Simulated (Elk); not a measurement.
# Cost against accuracy in the optics of ScBi3

Settings are changed, step by step, from a base run on ScBi3.

Calculated with Elk 11.2.3 (patched build); DFT, PBEsol, all-electron APW+lo, Dirac cores, scalar-relativistic bands, independent-particle optical response without local fields.

## (1) The starting structure

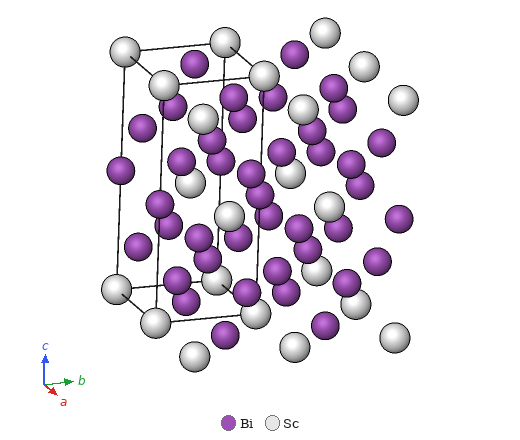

The starting structure, seen slightly off an axis (bismuth purple, scandium white). 2×2×1 cells are drawn. This picture shows the conventional cell, with its axes. Some periodic images of atoms are drawn too.

## (2) Ground state

The self-consistent density comes first; it also tells whether there is a gap, which decides the occupations and the need for a Drude term.

This step: DFT, PBEsol, all-electron APW+lo, Dirac cores, scalar-relativistic bands, ground state (Elk 11.2.3 (patched build)).

The input, elk.in:

```
tasks
  0
  120

xctype
  22

nempty
  14

lorbcnd
  .true.

rgkmax
  7.0

swidth
  0.0018375

maxscl
  100

epsengy
  1e-05

sppath
  './'

avec
  -4.374889833312 4.374889833312 10.224669332920
  4.374889833312 -4.374889833312 10.224669332920
  4.374889833312 4.374889833312 -10.224669332920

atoms
  2
  'Bi.in'
  3
  0.500000000000 0.500000000000 0.000000000000   0.000 0.000 0.000
  0.250000000000 0.750000000000 0.500000000000   0.000 0.000 0.000
  0.750000000000 0.250000000000 0.500000000000   0.000 0.000 0.000
  'Sc.in'
  1
  0.000000000000 0.000000000000 0.000000000000   0.000 0.000 0.000

ngridk
  8 8 8

vkloff
  0.2500 0.5000 0.6250
```

On the command line:

```sh
$ OMP_NUM_THREADS=2 elk
```

Numbers of over 12 decimals in the logs are rounded to 6 here.

The program printed:

```text
┌─────────────────────────┐
│ Elk code version 11.2.3 │
└─────────────────────────┘

All units are atomic (Hartree, Bohr, etc.)

┌─────────────────────────────────────────────────┐
│ Ground-state run starting from atomic densities │
└─────────────────────────────────────────────────┘

Lattice vectors :
  -4.374889833       4.374889833       10.22466933
   4.374889833      -4.374889833       10.22466933
   4.374889833       4.374889833      -10.22466933

Reciprocal lattice vectors :
  0.2543097073E-16  0.7180964032      0.3072561617
[...]
muffin-tins (core leakage)
  species : 1 (Bi)
[...]
atom 3                    :    81.20370512     (  0.6797391076E-03)
  species : 2 (Sc)
   atom 1                    :    18.97058659     ( -0.2163238104E-06)
 total in muffin-tins        :    262.6384129
 total calculated charge     :    269.9977690
 total charge                :    270.0000000
 error                       :   0.2231010465E-02

┌──────────────────────────────┐
│ Self-consistent loop stopped │
└──────────────────────────────┘

Warning : core states of species 1 leak from the muffin-tin :   0.6813102496E-03

Wrote STATE.OUT
[key lines of the parts left out:]
total energy                :     -65490.850108694
```

Elapsed: 4.1 min, on 2 threads of Intel Xeon 6975P-C (Granite Rapids), shared host; peak memory 0.44 GiB; 8.1 min of CPU time.

This step gave:

```
total energy           : -65491 Ha
Fermi energy           : 6.859 eV
DOS at the Fermi level : 2.758 states/eV/cell
```

There are states at the Fermi level within the smearing, so the occupations stay smeared and the carriers get a Drude term.

## (3) Independent particles

The spectrum is a sum over vertical transitions between filled and empty bands at the fixed density, so many empty bands are needed.

This step: DFT, PBEsol, all-electron APW+lo, Dirac cores, scalar-relativistic bands, independent-particle optical response without local fields (Elk 11.2.3 (patched build)).

Edit elk.in of step 2 so:

```diff
@@ -1,4 +1,10 @@
 tasks
-  0
-  120
+  121
+
+optcomp
+  1 1
+  3 3
+
+intraband
+  .true.
 
@@ -17,9 +23,7 @@
 swidth
-  0.0018375
+  0.0110248
 
-maxscl
-  100
-
-epsengy
-  1e-05
+wplot
+  400 100 0
+  0.0 0.91873
```

On the command line:

```sh
$ OMP_NUM_THREADS=2 elk
```

The program printed:

```text
┌─────────────────────────────────┐
│ Elk code version 11.2.3 started │
└─────────────────────────────────┘

Info(readinput): the functional depends on the density's gradient
 muffin-tin radial points multiplied by    2.00000
 (not where nrmtscf is given)

┌────────────────────┐
│ Current task : 121 │
└────────────────────┘

Info(dielectric):
 dielectric tensor written to EPSILON_ij.OUT
 optical conductivity written to SIGMA_ij.OUT
 plasma frequency written to PLASMA_ij.OUT
 for components
  i = 1, j = 1
  i = 3, j = 3

┌──────────────────┐
│ Elk code stopped │
└──────────────────┘
```

Run time: 11 s. Hardware: 2 threads; peak memory 0.07 GiB; 21 s of CPU time.

Numbers from this step:

| Quantity | Value |
| --- | --- |
| centre of weight of the strongest loss peak in the window | 14.78 eV |
| Drude plasma energy, first axis | 6.046 eV |

Sum at mesh points, not converged in k. Im ε against photon energy; read off at these points:

```csv
photon energy (eV),E ∥ x,E ∥ z
1,50.3,41.7
2,24.6,23.6
3,15.5,19.3
4,9.25,11.3
5,5.10,5.55
6,3.17,2.74
7,1.93,1.64
8,1.36,1.31
9,0.954,1.02
10,0.802,1.04
11,0.660,1.01
12,0.634,0.854
13,0.555,0.700
14,0.422,0.494
15,0.342,0.361
16,0.325,0.283
17,0.205,0.193
18,0.165,0.179
19,0.147,0.145
20,0.131,0.121
21,0.116,0.109
22,0.130,0.128
23,0.267,0.294
24,0.277,0.313
```

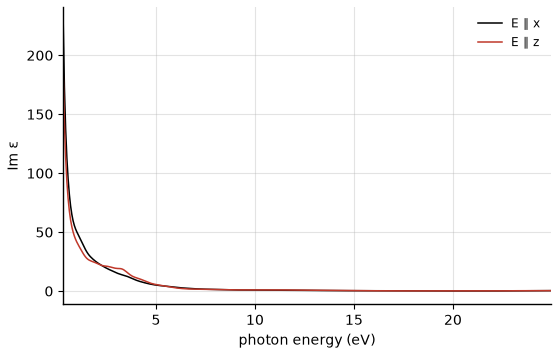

Im ε against photon energy.

## (4) RPA with local fields

The induced potential is part of this response.

This step: DFT, PBEsol, all-electron APW+lo, Dirac cores, scalar-relativistic bands, RPA, optical limit (Elk 11.2.3 (patched build)).

Edit elk.in of step 3 so:

```diff
@@ -1,3 +1,9 @@
 tasks
-  121
+  320
+
+fxctype
+  1
+
+gmaxrf
+  1.5
```

On the command line:

```sh
$ OMP_NUM_THREADS=2 elk
```

The program printed:

```text
┌─────────────────────────────────┐
│ Elk code version 11.2.3 started │
└─────────────────────────────────┘

Info(readinput): the functional depends on the density's gradient
 muffin-tin radial points multiplied by    2.00000
 (not where nrmtscf is given)

┌────────────────────┐
│ Current task : 320 │
└────────────────────┘
```

Elapsed: 11 min, on 2 threads; peak memory 0.14 GiB.

The run was cut off at its time limit.

## (5) Loss at larger momentum

At finite momentum transfer the loss function −Im 1/ε shows plasmons and single-particle transitions.

This step: DFT, PBEsol, all-electron APW+lo, Dirac cores, scalar-relativistic bands, RPA, finite momentum transfer (Elk 11.2.3 (patched build)).

Edit elk.in of step 4 so:

```diff
@@ -9,8 +9,4 @@
 
-optcomp
-  1 1
-  3 3
-
-intraband
-  .true.
+vecql
+  1.000000000000 0.000000000000 0.000000000000
 
@@ -33,3 +29,3 @@
   400 100 0
-  0.0 0.91873
+  0.0 1.46997
```

On the command line:

```sh
$ OMP_NUM_THREADS=2 elk
```

The program printed:

```text
┌─────────────────────────────────┐
│ Elk code version 11.2.3 started │
└─────────────────────────────────┘

Info(readinput): the functional depends on the density's gradient
 muffin-tin radial points multiplied by    2.00000
 (not where nrmtscf is given)

Info(elk): several copies of Elk may be running in this path
(this could be intentional, or result from a previous crash,
 or arise from an incorrect MPI compilation)

┌────────────────────┐
│ Current task : 320 │
└────────────────────┘
```

It took 11 min on 2 threads; peak memory 0.15 GiB.

The run was cut off at its time limit.

## (6) Broadening, 0.05 eV

In Elk the same width broadens the lines, damps the carriers and smears the Fermi surface, so the Drude weight can move with it.

This step: DFT, PBEsol, all-electron APW+lo, Dirac cores, scalar-relativistic bands, independent-particle optical response without local fields (Elk 11.2.3 (patched build)).

Edit elk.in of step 5 so:

```diff
@@ -1,12 +1,10 @@
 tasks
-  320
+  121
 
-fxctype
-  1
+optcomp
+  1 1
+  3 3
 
-gmaxrf
-  1.5
-
-vecql
-  1.000000000000 0.000000000000 0.000000000000
+intraband
+  .true.
 
@@ -25,3 +23,3 @@
 swidth
-  0.0110248
+  0.0018375
 
@@ -29,3 +27,3 @@
   400 100 0
-  0.0 1.46997
+  0.0 0.91873
```

On the command line:

```sh
$ OMP_NUM_THREADS=2 elk
```

The program printed:

```text
┌─────────────────────────────────┐
│ Elk code version 11.2.3 started │
└─────────────────────────────────┘

Info(readinput): the functional depends on the density's gradient
 muffin-tin radial points multiplied by    2.00000
 (not where nrmtscf is given)

Info(elk): several copies of Elk may be running in this path
(this could be intentional, or result from a previous crash,
 or arise from an incorrect MPI compilation)

┌────────────────────┐
│ Current task : 121 │
└────────────────────┘

Info(dielectric):
 dielectric tensor written to EPSILON_ij.OUT
 optical conductivity written to SIGMA_ij.OUT
 plasma frequency written to PLASMA_ij.OUT
 for components
  i = 1, j = 1
  i = 3, j = 3

┌──────────────────┐
│ Elk code stopped │
└──────────────────┘
```

Wall time 12 s (2 threads); peak memory 0.07 GiB; 24 s of CPU time.

This step gave:

| Quantity | Value |
| --- | --- |
| centre of weight of the strongest loss peak in the window | 14.82 eV |
| Drude plasma energy, first axis | 5.856 eV |

The runs together, line E ∥ x. The Im ε, E ∥ x by photon energy; read off at these points:

```csv
photon energy (eV),base run,"broadening, 0.05 eV"
2.5,19.4,20.1
5.0,5.10,4.26
7.5,1.59,1.39
10.0,0.802,0.691
12.5,0.617,0.594
15.0,0.342,0.317
17.5,0.179,0.145
20.0,0.131,0.104
22.5,0.186,0.150
```

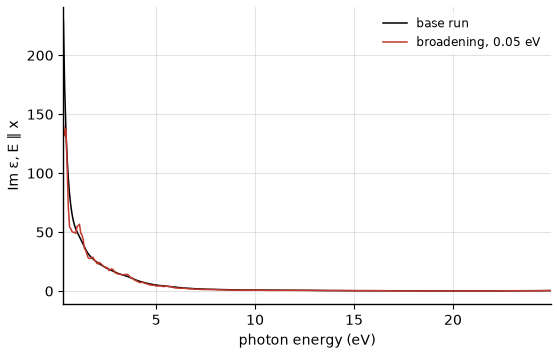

Im ε, E ∥ x, plotted against photon energy.

The Drude plasma energy along the first axis goes from 6.05 to 5.86 eV and the centre of weight of the strongest loss peak stays at 14.8 eV, at about the same cost with the bands' step included (this step alone took 12 s, against 11 s).

## (7) Ground state for the next step

The next step needs wave functions with its own mesh, basis or number of states, so the ground state is restarted with them.

This step: DFT, PBEsol, all-electron APW+lo, Dirac cores, scalar-relativistic bands, ground state (Elk 11.2.3 (patched build)).

Edit elk.in of step 6 so:

```diff
@@ -1,10 +1,4 @@
 tasks
-  121
-
-optcomp
-  1 1
-  3 3
-
-intraband
-  .true.
+  1
+  120
 
@@ -25,5 +19,7 @@
 
-wplot
-  400 100 0
-  0.0 0.91873
+maxscl
+  100
+
+epsengy
+  1e-05
 
@@ -49,3 +45,3 @@
 ngridk
-  8 8 8
+  5 5 5
```

On the command line:

```sh
$ OMP_NUM_THREADS=2 elk
```

The program printed:

```text
tates/Hartree/unit cell)

Estimated indirect band gap :   0.5161931093E-03
 from k-point 66 to k-point 35
Estimated direct band gap   :   0.1835683472E-02
 at k-point 41

Charges :
 core                        :    214.0000000
 valence                     :    56.00000000
 interstitial                :    7.358220741
 muffin-tins (core leakage)
  species : 1 (Bi)
   atom 1                    :    81.25941416     (  0.6813095879E-03)
   atom 2                    :    81.20179854     (  0.6797354869E-03)
[...]
muffin-tins (core leakage)
  species : 1 (Bi)
[...]
atom 3                    :    81.20418951     (  0.6797160013E-03)
  species : 2 (Sc)
   atom 1                    :    18.97216702     ( -0.2163229205E-06)
 total in muffin-tins        :    262.6408490
 total calculated charge     :    269.9977585
 total charge                :    270.0000000
 error                       :   0.2241502346E-02

┌──────────────────────────────┐
│ Self-consistent loop stopped │
└──────────────────────────────┘

Warning : core states of species 1 leak from the muffin-tin :   0.6813361861E-03

Wrote STATE.OUT
[key lines of the parts left out:]
total energy                :     -65490.850748224
```

Wall time 52 s (2 threads); peak memory 0.21 GiB; 100 s of CPU time.

Read-outs, printed or worked out from the files:

| Quantity | Value |
| --- | --- |
| Fermi energy | 6.803 eV |
| DOS at the Fermi level | 3.103 states/eV/cell |

## (8) Coarser mesh, 5×5×5

A change of the response mesh tests the sum over the zone.

This step: DFT, PBEsol, all-electron APW+lo, Dirac cores, scalar-relativistic bands, independent-particle optical response without local fields (Elk 11.2.3 (patched build)).

Edit elk.in of step 7 so:

```diff
@@ -1,4 +1,10 @@
 tasks
-  1
-  120
+  121
+
+optcomp
+  1 1
+  3 3
+
+intraband
+  .true.
 
@@ -17,9 +23,7 @@
 swidth
-  0.0018375
+  0.0110248
 
-maxscl
-  100
-
-epsengy
-  1e-05
+wplot
+  400 100 0
+  0.0 0.91873
```

On the command line:

```sh
$ OMP_NUM_THREADS=2 elk
```

The program printed:

```text
┌─────────────────────────────────┐
│ Elk code version 11.2.3 started │
└─────────────────────────────────┘

Info(readinput): the functional depends on the density's gradient
 muffin-tin radial points multiplied by    2.00000
 (not where nrmtscf is given)

┌────────────────────┐
│ Current task : 121 │
└────────────────────┘

Info(dielectric):
 dielectric tensor written to EPSILON_ij.OUT
 optical conductivity written to SIGMA_ij.OUT
 plasma frequency written to PLASMA_ij.OUT
 for components
  i = 1, j = 1
  i = 3, j = 3

┌──────────────────┐
│ Elk code stopped │
└──────────────────┘
```

It took 3.7 s on 2 threads; peak memory 0.06 GiB; 7.6 s of CPU time.

Read-outs, printed or worked out from the files:

```
centre of weight of the strongest loss peak in the window : 14.72 eV
Drude plasma energy, first axis                           : 5.898 eV
```

The sum runs over mesh points 0.38 Å⁻¹ apart with no interpolation, so peaks are partly noise of the mesh, and the Drude plasma energy, a sum over the Fermi surface, isn't converged.

The runs together, line E ∥ x. Table of Im ε, E ∥ x by photon energy; read off at these points:

```csv
photon energy (eV),base run,"coarser mesh, 5×5×5"
2.5,19.4,19.0
5.0,5.10,5.18
7.5,1.59,1.59
10.0,0.802,0.776
12.5,0.617,0.630
15.0,0.342,0.359
17.5,0.179,0.191
20.0,0.131,0.128
22.5,0.186,0.185
```

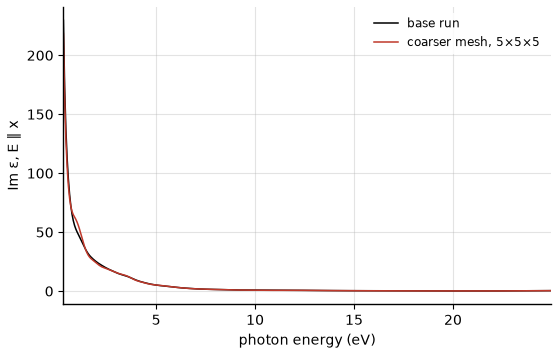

Im ε, E ∥ x against photon energy.

The Drude plasma energy along the first axis goes from 6.05 to 5.90 eV and the centre of weight of the strongest loss peak goes from 14.8 to 14.7 eV, in 22 % of the base run's time with the bands' step included (this step alone took 3.7 s, against 11 s). Some of the saving comes from restarting its ground state from the converged density.

## (9) Cost and result

Missteps, static runs and runs along another axis are left out of this table.

Times include the step that made the bands; memory is that of the last step alone.

Times are for 2 threads of Intel Xeon 6975P-C (Granite Rapids), shared host. The runs compared:

```csv
no.,run,"Drude plasma energy, first axis (eV)",centre of weight of the strongest loss peak in the window (eV),time,memory (GiB)
1,independent particles,6.046,14.78,4.3 min,0.07
2,"broadening, 0.05 eV",5.856,14.82,4.3 min,0.07
3,"coarser mesh, 5×5×5",5.898,14.72,56 s,0.06
```

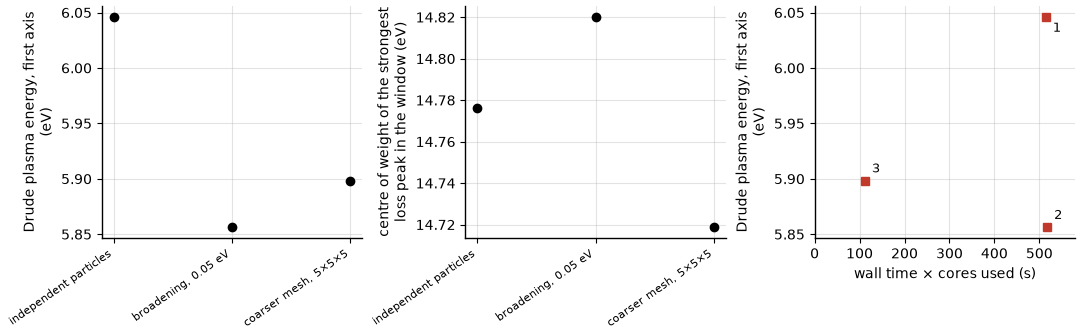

The series as plots; the last panel sets the first result against cost, with the runs numbered as in the table.

## (10) Outcome

* Drude plasma energy, first axis: 6.05 eV
* centre of weight of the strongest loss peak in the window, first axis: 14.8 eV

What this shows: The Drude plasma energy along the first axis moves most in “broadening, 0.05 eV” (-3 %) and “coarser mesh, 5×5×5” (-2 %). Along x the bare Drude plasma energy is 6.0 eV; Re ε first rises through zero at 14.08 eV, higher, since interband strength adds to the carriers'. Across the runs of step 9 the Drude plasma energy, first axis runs from 5.86 eV (broadening, 0.05 eV) to 6.05 eV (independent particles), while the wall time spans a factor of 4.6. The carriers' damping of 0.3 eV is typed, not computed; at 0.8 eV the carriers give 31 % of Im ε along the first axis; the rest comes from the sum over bands, which at low energy also holds close bands and the noise of the mesh. Spin-orbit coupling is left out although heavy atoms are present. In the base run the sum runs over mesh points 0.24 Å⁻¹ apart with no interpolation, so peaks are partly noise of the mesh, and the Drude plasma energy, a sum over the Fermi surface, isn't converged. Besides steps told in other documents, this task had 2 steps that ran out of time; those not told in a step above aren't shown.

[Machine, clock and banner lines and Python warnings are left out of the logs.]

[Logs are printed without paths, hosts, clocks, repeated set-up lines and the standing remarks that a program may print on its own settings, such as how far it seeks lower states.]

[Hosts, paths, dates, database ids (printed as entryN), source tags and the programs' standing remarks are cut or masked in the printed files.]
